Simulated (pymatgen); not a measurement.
# BaH₄O₃ in two crystal structures

BaH₄O₃ is shown here in two structures: orthorhombic Pmc2₁ with a = 3.931 Å, b = 6.281 Å and c = 6.894 Å, and monoclinic P2₁/m with a = 6.265 Å, b = 4.191 Å, c = 7.093 Å and β = 114.1°; both cells were computed by DFT. Both are simulations from the crystal structure: Cu Kα radiation (1.5418 Å), from 2° to 40°, kinematic theory, the atoms at rest. Lines under 1 % of the strongest are left out.

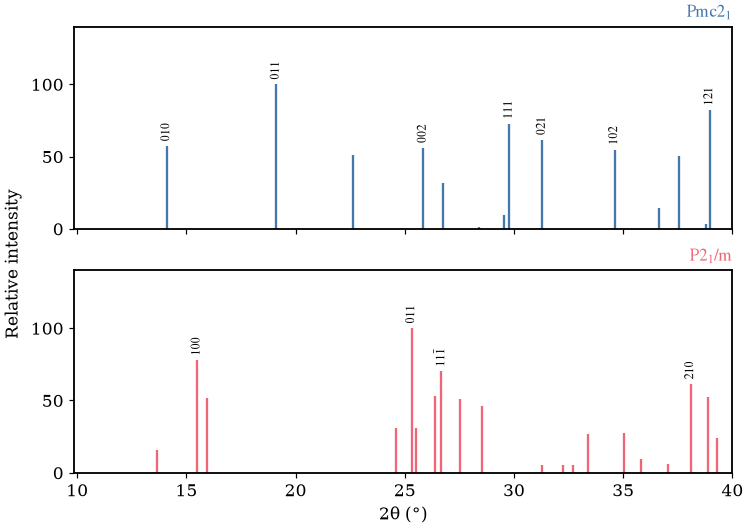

A line at 19.11° (100 %) points to Pmc2₁: P2₁/m has none within 0.6° of it. A line at 15.49° (78 %) points to P2₁/m: Pmc2₁ has none within 0.6° of it. Both take about 10.6 Å³ an atom, so the density would hardly tell them apart. The simulation doesn't tell which of the two is stable.

What the underlying runs cost (pymatgen, X-ray powder pattern, BaH4O3): 2 runs, 1.5 s each, on 1 thread of Arm Neoverse V1, shared host.
